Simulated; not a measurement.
# TiRuO4: a closer look at a trial structure

The task, for TiRuO4: compute bands, density of states and charges, tighten the relaxation, test it by its phonons and fit an equation of state.

Program: an electronic-structure code. Level of theory: DFT PBE, scalar-relativistic, plane waves, PAW. These are calculated values, not measurements.

1 further run of the same task is left out (it didn't finish).

## 1. The starting structure

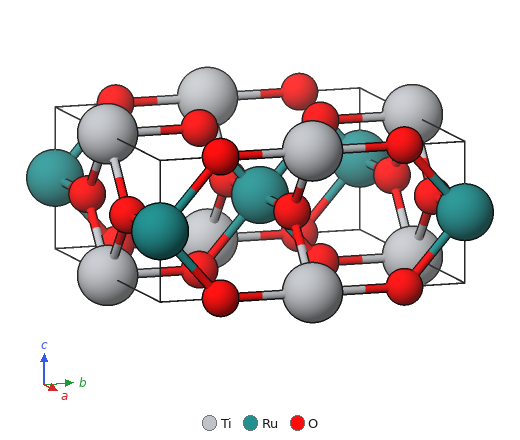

Start, viewed slightly off an axis; titanium light grey, ruthenium teal, oxygen red. Atoms on the faces are drawn again on the opposite ones. The cell drawn here is the conventional one.

Coordinates:

```
Ti Ru O
1.0
     3.33072   -3.27320    0.00000
     3.33072    3.27320    0.00000
     0.00000    0.00000    2.96861
Ti Ru O
1 1 4
Direct
  0.50000 0.50000 0.00000
  0.00000 0.00000 0.50000
  0.30552 0.69448 0.50000
  0.80148 0.80148 0.00000
  0.19852 0.19852 0.00000
  0.69448 0.30552 0.50000
```

The cell was relaxed beforehand at this level, from a generated guess; it is a trial structure. At a tolerance of 0.05 Å it has space group Cmmm (No. 65); it has 10.79 Å³/atom, an uncorrected energy of -1.94 eV/atom over the elements.

## 2. Electronic structure at the relaxed geometry

input.yaml

```yaml
crystal:
  lattice:
    - [3.3307165985, -3.2731962068, 0.0]
    - [3.3307165985, 3.2731962068, 0.0]
    - [0.0, 0.0, 2.9686118777]
  atoms:
    - { symbol: Ti, position: [0.5, 0.5, 0.0] }
    - { symbol: Ru, position: [0.0, 0.0, 0.5], spin: -0.85 }
    - { symbol: O, position: [0.3055158087, 0.6944841913, 0.5] }
    - { symbol: O, position: [0.801484062, 0.801484062, 0.0], spin: -0.12 }
    - { symbol: O, position: [0.198515938, 0.198515938, 0.0], spin: -0.12 }
    - { symbol: O, position: [0.6944841913, 0.3055158087, 0.5] }
basis:
  ecutwfc: 420
kpoints:
  mp_grid: { grid: [8, 8, 12] }
  band_path:
    path:
      - [[0.0, 0.0, 0.0], [0.5, 0.5, 0.0], [0.50856028, 0.49143972, 0.0]]
      - [[0.49143972, -0.49143972, 0.0], [0.0, 0.0, 0.0], [0.0, 0.0, 0.5], [0.49143972, -0.49143972, 0.5]]
      - [[0.50856028, 0.49143972, 0.5], [0.5, 0.5, 0.5], [0.5, 0.5, 0.0]]
      - [[0.0, 0.0, 0.0], [0.5, 0.0, 0.0], [0.5, 0.0, 0.5], [0.0, 0.0, 0.5], [0.5, 0.5, 0.5]]
    npoints: 14
hamiltonian:
  xc: pbe
scf:
  occupations: { method: gaussian, width: 0.1 }
  n_extra_bands: 15
output:
  forces: true
  stress: true
  eigenvalues: true
  populations: true
  dos: { projected: true, de: 0.02, nscf_kmesh: { grid: [10, 10, 15] } }
  bader: true
  write_density: true
  write_potential: true
  elf: true
  volumetric_format: npy
magnetization:
  spin_polarized: true
checkpoint:
  read: start.run
  write: ck
  compress: false
  write_wavefunctions: false
  write_every: 100000
```

The run is started by

```sh
$ dft run input.yaml --threads 1 --pin off --max-ram 2560MiB --backend cpu --events-out ev --progress --plain --runs-dir out
```

What it wrote, cut to the lines that bear on the results:

```text
Warning: checkpoint.read: spin seed differs: saved a52c149db69b…, current 639d330453e4…; the loaded state replaces the seed-built initial guess (but the starting_ns of a DFT+U solve that opens without the state's occupation matrices), so the run may converge into the producing seed's [...]
Warning: RAYON_NUM_THREADS=1 ignored (pool sized by the plan → 1); use --threads N
scf.n_extra_bands = 15 over 26 filled bands (N_el = 52.0): the run solves 41 bands
[...]
Pseudopotentials: kind: paw
Pseudopotential: Ti, paw, valence charge 12, recommended cutoff 420 eV (normal), Ti.paw
Pseudopotential: Ru, paw, valence charge 16, recommended cutoff 420 eV (normal), Ru.paw
Pseudopotential: O, paw, valence charge 6, recommended cutoff 420 eV (normal), O.paw
Functional definition: PBE
[...]
Crystal: 6 atoms, lattice volume = 64.728 Å³
Basis set: ecut = 420 eV, 1253 PW (Γ), exchange–correlation on 64×64×40 points (8 copies of the dense FFT grid, shifted against one another)
Bands: 41, of which v1, the nominal top of the filled ones, is band 26 counted from 1 (25 counted from 0)
Symmetry: 8 space group operations
Space group: Cmmm (ITA 65), of the structure as read, at distance tolerance 4.0e-5 Å
Magnetic group: BNS 65.481 (UNI 579), of the structure as read, at distance tolerance 4.0e-5 Å
k-points: 147 of 768
[...]
Per-site moments (μB) at R_I (Å): [(-0.010390384354070577, 0.8066590746422863), (-0.7733000506998162, 0.8200254762616241), (-0.028559890955500596, 0.8066590746422863), (-0.10636676785698969, 0.8200254762616243), (-0.10636676785698979, 0.8200254762616241), (-0.02855989095550052, 0.8066590746422863)]
Free energy (F): -10649.859505 eV
[...]
E sigma→0 (E₀):  -10649.850881 eV
Entropy (-TS):   -0.017247 eV (-2.875 meV/atom)
Fermi energy:    11.055390 eV
[...]
--- Forces (eV/Å), atoms counted from 1 ---
  atom   1  Ti     0.00000000     0.00000000     0.00000000
  atom   2  Ru     0.00000000     0.00000000     0.00000000
  atom   3  O      0.00000000    -0.00376074     0.00000000
  atom   4  O      0.00183737     0.00000000     0.00000000
  atom   5  O     -0.00183737     0.00000000     0.00000000
  atom   6  O      0.00000000     0.00376074     0.00000000
[...]
--- Stress (GPa, compression-positive) ---
        0.015363       0.000000       0.000000
        0.000000      -0.002842       0.000000
        0.000000       0.000000      -0.026480
  P = ⅓ Tr σ = -0.0047 GPa (-0.047 kbar)
--- Band table (eV; the first three rows and the last of 294) ---
[...]
--- Löwdin populations: 6 sites ---
  site symbol       q [e]    m [muB]
     0     Ti     10.6630    -0.0215
     1     Ru     14.6899    -0.9975
     2      O      6.6296    -0.0351
     3      O      6.6023    -0.1277
     4      O      6.6023    -0.1277
     5      O      6.6296    -0.0351
  spilling = 0.003524 (of n_electrons = 52.000000)
--- Bader charges: 6 sites ---
  site symbol  charge [e]  shift [e]    m [muB]
     0     Ti      2.2345     0.0034    -0.0170
     1     Ru      1.8091     0.0008    -1.0133
     2      O     -1.0616     0.0014    -0.0364
     3      O     -0.9602     0.0007    -0.1266
     4      O     -0.9602     0.0007    -0.1266
     5      O     -1.0616     0.0014    -0.0364
  estimated error of the sums over rays = 4.2e-4 e
```

It took 5.1 min on 1 thread of Intel Xeon at 2.50GHz (Skylake/Cascade Lake), shared host; peak memory 0.81 GiB.

start.run is the saved state of the run that this one goes on from.

By site:

| atom | moment in the atom's sphere (μB) | Löwdin electrons | Bader charge (e) | Bader volume (Å³) |
| --- | --- | --- | --- | --- |
| Ti1 | -0.01 | 10.66 | +2.23 | 7.2 |
| Ru2 | -0.77 | 14.69 | +1.81 | 10.9 |
| O3 | -0.03 | 6.63 | -1.06 | 11.9 |
| O4 | -0.11 | 6.60 | -0.96 | 11.4 |
| O5 | -0.11 | 6.60 | -0.96 | 11.4 |
| O6 | -0.03 | 6.63 | -1.06 | 11.9 |

The Löwdin counts miss 0.18 of the 52 electrons, which the atomic orbitals do not span, so they are no charges.

bands.tsv at the labelled points (eV, zero at the Fermi level; the bands nearest the Fermi level):

```
point  band 25 dn  band 26 dn  band 25 up  band 27 dn  band 26 up  band 27 up  band 28 dn  band 28 up
    Γ       -1.61       -1.51       -1.06       -0.54       -0.63        0.02        0.35        0.53
    Y       -1.96       -1.48       -1.17        0.26       -0.60        0.42        0.68        1.26
   C0       -1.96       -1.48       -1.17        0.26       -0.60        0.42        0.67        1.26
   Σ0       -1.96       -1.48       -1.17        0.26       -0.60        0.42        0.67        1.26
    Γ       -1.61       -1.51       -1.06       -0.54       -0.63        0.02        0.35        0.53
    Z       -0.86       -0.42        0.11        0.39        0.27        1.09        1.82        1.91
   A0       -0.86       -0.73       -0.25       -0.31        0.29        0.44        1.50        1.56
   E0       -0.86       -0.73       -0.25       -0.31        0.29        0.44        1.50        1.56
    T       -0.86       -0.73       -0.25       -0.31        0.29        0.44        1.50        1.56
    Y       -1.96       -1.48       -1.17        0.26       -0.60        0.42        0.68        1.26
    Γ       -1.61       -1.51       -1.06       -0.54       -0.63        0.02        0.35        0.53
    S       -1.33       -0.62       -0.57        0.16        0.10        0.80        1.45        1.47
    R       -1.41       -0.86       -0.87       -0.68       -0.10        0.28        1.97        2.11
    Z       -0.86       -0.42        0.11        0.39        0.27        1.09        1.82        1.91
    T       -0.86       -0.73       -0.25       -0.31        0.29        0.44        1.50        1.56
```

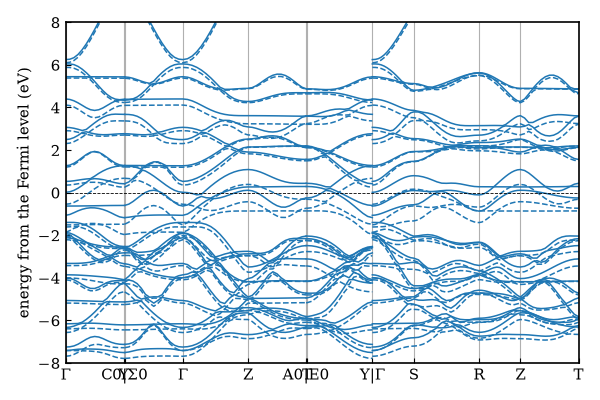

Bands along the path. Spin down is dashed. Deeper bands lie below the window drawn.

States per cell in windows of 1 eV, from dos.tsv and pdos.tsv (zero at the Fermi level):

```
from  to  total  Ti 3d  Ru 4d  O 2p
  -7  -6   5.37   0.40   1.40  3.35
  -6  -5   3.75   0.38   0.63  2.59
  -5  -4   4.38   0.35   0.49  3.35
  -4  -3   5.28   0.36   0.47  4.32
  -3  -2   4.03   0.19   0.22  3.56
  -2  -1   1.06   0.05   0.40  0.59
  -1   0   3.41   0.24   2.16  0.95
   0   1   2.23   0.31   1.26  0.62
   1   2   2.80   2.04   0.28  0.41
   2   3   3.97   2.36   0.58  0.80
   3   4   2.79   0.56   1.12  0.85
   4   5   1.87   1.06   0.15  0.49
   5   6   2.30   1.22   0.21  0.76
```

Below -7 eV lie 25 or so more states.

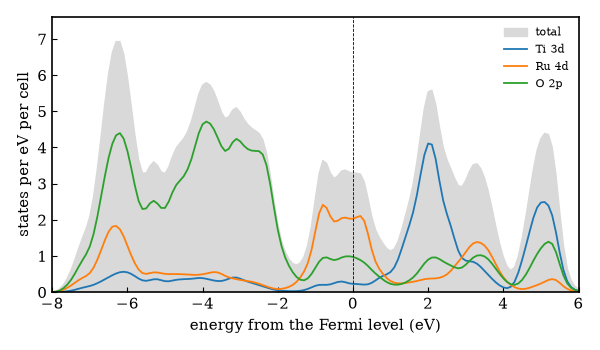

Total and projected density of states, smoothed over about 0.40 eV.

The maps below are laid out on this run's own conventional cell (a, b, c = 6.546, 6.661, 2.969 Å).

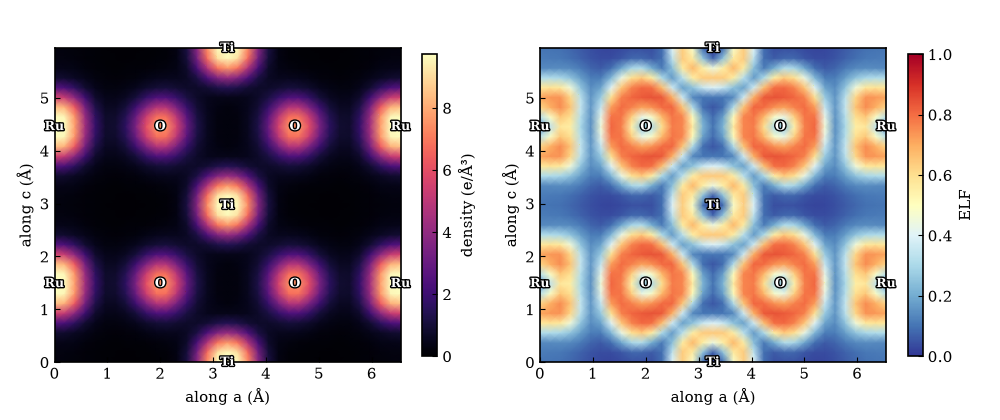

Density (left) and ELF (right) in a lattice plane of the grid's cell (edges 6.55 and 2.97 Å, at 0.000 of the third edge), which holds Ti and Ru and O. Only atoms in the plane are labelled. Both are smooth fields of the valence electrons: close to the nuclei they are not physical.

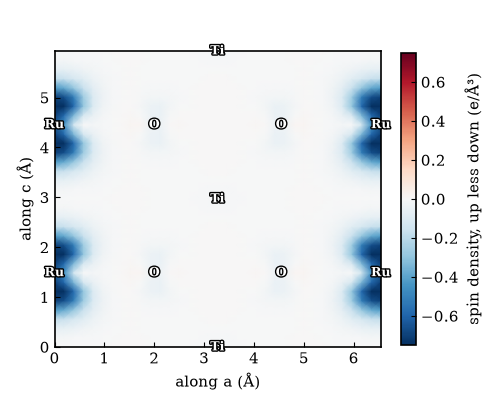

Spin density in a lattice plane of the grid's cell (edges 6.55 and 2.97 Å, at 0.000 of the third edge), which holds Ti and Ru and O.

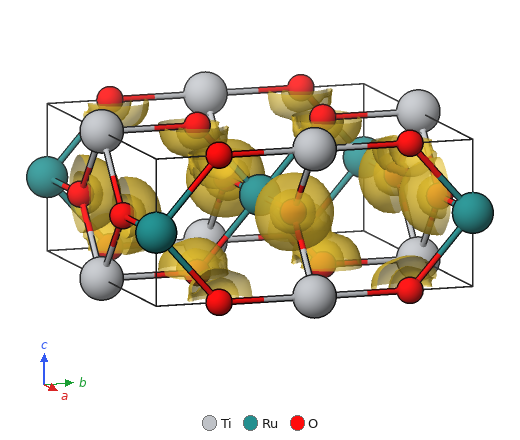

Surface of ELF = 0.78, drawn in one cell.

Outside the cores ELF peaks at 0.85 beside O, off the lines to its neighbours, 0.6 Å from O; 0.84 in the shell around O, 0.6 Å from O; 0.82 on the O–Ru line, 0.7 Å from O.

## 3. Relaxing to 0.001 eV/Å, on the response runs' mesh and smearing

input.yaml

```yaml
crystal:
  lattice:
    - [3.3307165985, -3.2731962068, 0.0]
    - [3.3307165985, 3.2731962068, 0.0]
    - [0.0, 0.0, 2.9686118777]
  atoms:
    - { symbol: Ti, position: [0.5, 0.5, 0.0] }
    - { symbol: Ru, position: [0.0, 0.0, 0.5], spin: -0.85 }
    - { symbol: O, position: [0.3055158087, 0.6944841913, 0.5] }
    - { symbol: O, position: [0.801484062, 0.801484062, 0.0], spin: -0.12 }
    - { symbol: O, position: [0.198515938, 0.198515938, 0.0], spin: -0.12 }
    - { symbol: O, position: [0.6944841913, 0.3055158087, 0.5] }
basis:
  ecutwfc: 420
kpoints:
  mp_grid: { grid: [8, 8, 12] }
hamiltonian:
  xc: pbe
scf:
  occupations: { method: gaussian, width: 0.2 }
output:
  forces: true
  stress: true
  eigenvalues: true
  populations: true
magnetization:
  spin_polarized: true
relax:
  adjacent_minimum: "off"
  f_tol: 0.001
  max_steps: 60
  cell: { stress_tol: 0.01 }
```

The run is started by

```sh
$ dft run input.yaml --threads 1 --pin off --max-ram 2560MiB --backend cpu --events-out ev --progress --plain --runs-dir out
```

What it wrote, cut to the lines that bear on the results:

```text
Warning: RAYON_NUM_THREADS=1 ignored (pool sized by the plan → 1); use --threads N
[...]
[... 5 set-up lines as earlier in the session ...]
[...]
Crystal: 6 atoms, lattice volume = 64.728 Å³
Basis set: ecut = 420 eV, 1253 PW (Γ), exchange–correlation on 64×64×40 points (8 copies of the dense FFT grid, shifted against one another)
Bands: 33, of which v1, the nominal top of the filled ones, is band 26 counted from 1 (25 counted from 0)
[... 2 set-up lines as earlier in the session ...]
Magnetic group: BNS 65.481 (UNI 579), of the structure as read, at distance tolerance 4.0e-5 Å
[...]
  F+E_penalty+E_count = -10649.88511443 eV   max|allowed force component| = 2.108e-4 eV/Å   (the final SCF, on the basis selected at the relaxed cell)
  cell:  # Å, volume = 64.7295 Å³
    - [3.326772974069515, -3.271753163369247, 0.0]
    - [3.326772974069515, 3.271753163369247, 0.0]
    - [0.0, 0.0, 2.973503651507784]
  atoms:
    - { symbol: Ti, position: [0.5, 0.5, 0.0] }
    - { symbol: Ru, position: [-6.6358823610453966e-21, -3.8755778961691996e-21, 0.5] }
    - { symbol: O, position: [0.3055912890391636, 0.6944087109608363, 0.5] }
    - { symbol: O, position: [0.8017926646829258, 0.8017926646829258, 0.0] }
    - { symbol: O, position: [0.19820733531707405, 0.19820733531707405, 0.0] }
    - { symbol: O, position: [0.6944087109608363, 0.3055912890391636, 0.5] }
--- Löwdin populations: 6 sites ---
  site symbol       q [e]    m [muB]
     0     Ti     10.6624    -0.0193
     1     Ru     14.6924    -0.9495
     2      O      6.6299    -0.0321
     3      O      6.6013    -0.1180
     4      O      6.6013    -0.1180
     5      O      6.6299    -0.0321
  spilling = 0.003516 (of n_electrons = 52.000000)
```

It took 9.7 min on 1 thread of Intel Xeon at 2.50GHz (Skylake/Cascade Lake), shared host; peak memory 0.76 GiB.

Step by step:

```csv
step,energy from step 1 (eV/cell),largest force component (eV/Å),pressure (GPa),volume (Å³)
1,0.0000,0.0215,0.03,64.73
2,-0.0002,0.0118,0.02,64.73
3,-0.0002,0.0019,-0.01,64.73
4,-0.0002,0.0003,0.00,64.73
5,-0.0001,0.0003,0.00,64.73
6,-0.0001,0.0002,0.00,64.73
7,-0.0001,0.0002,0.00,64.73
```

Step 1 is the start. Steps 5, 7 each repeat the geometry before them on a plane-wave basis chosen anew, so the energy can jump there without any move.

Lengths and angles in the start's conventional setting:

|  | before | after | change |
| --- | --- | --- | --- |
| a (Å) | 6.546 | 6.544 | 0.0 % |
| b (Å) | 6.661 | 6.654 | -0.1 % |
| c (Å) | 2.969 | 2.974 | +0.2 % |
| volume (Å³/atom) | 10.79 | 10.79 | 0.0 % |
| shortest distance (Å) | 1.956 | 1.957 | +0.1 % |
| space group (0.01 Å) | Cmmm | Cmmm | same |

Forces and stress were held to the start's 8 operations: a distortion of lower symmetry was not tested.

Per atom:

| atom | moment in the atom's sphere (μB) | Löwdin electrons |
| --- | --- | --- |
| Ti1 | -0.01 | 10.66 |
| Ru2 | -0.73 | 14.69 |
| O3 | -0.03 | 6.63 |
| O4 | -0.10 | 6.60 |
| O5 | -0.10 | 6.60 |
| O6 | -0.03 | 6.63 |

The Löwdin counts miss 0.18 of the 52 electrons, which the atomic orbitals do not span, so they are no charges.

[end of part 1 of 2]
